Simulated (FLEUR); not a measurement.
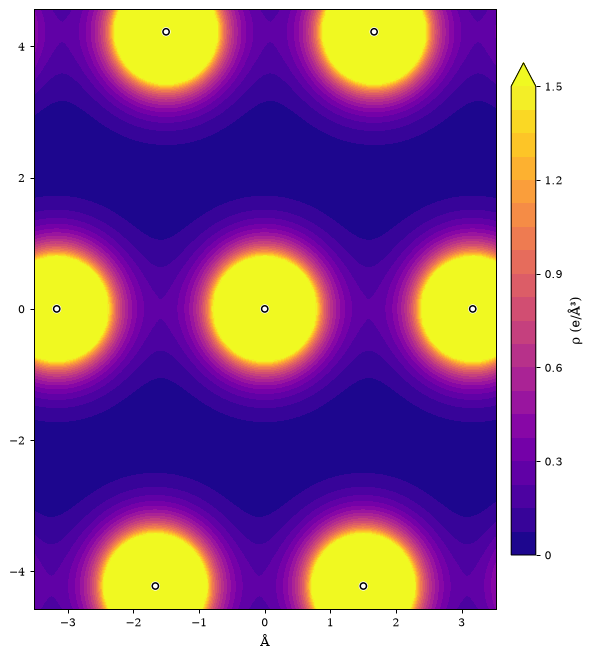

I. Electron density on the (11̄0) plane of the standardised cell. Circles mark the nuclei in the plane (I).

Space group P-1; a structure from a database of computed crystals, not necessarily the ambient phase; changed on purpose from its base cell (cell strained at random at fixed volume).

Computed with Kohn-Sham DFT of a periodic cell, PBE, all-electron in FLEUR MaX-R8.1 (later development tree).

The calculation treats all electrons.

```
I
1.0
     4.44393    0.08213    0.00095
    -0.00170   -0.01035   -7.78768
    -2.17765    2.30331    0.00265
I
2
Direct
  0.50000 0.50117 0.00000
  0.00000 0.00117 0.00000
```

**Read the bonding off the picture.**

Atoms in the plane: I. I–I (3.17 Å): ρ is about 0.23 e/Å³ halfway. Between the atoms the lowest density in this plane is 0.02 e/Å³.

The PBE single point behind this took 6.7 min (wall time) on one thread of Arm Neoverse V1. Command: `inpgen -f crystal.txt -profile fastHighL; fleur_MPI`. The host was shared with other jobs.
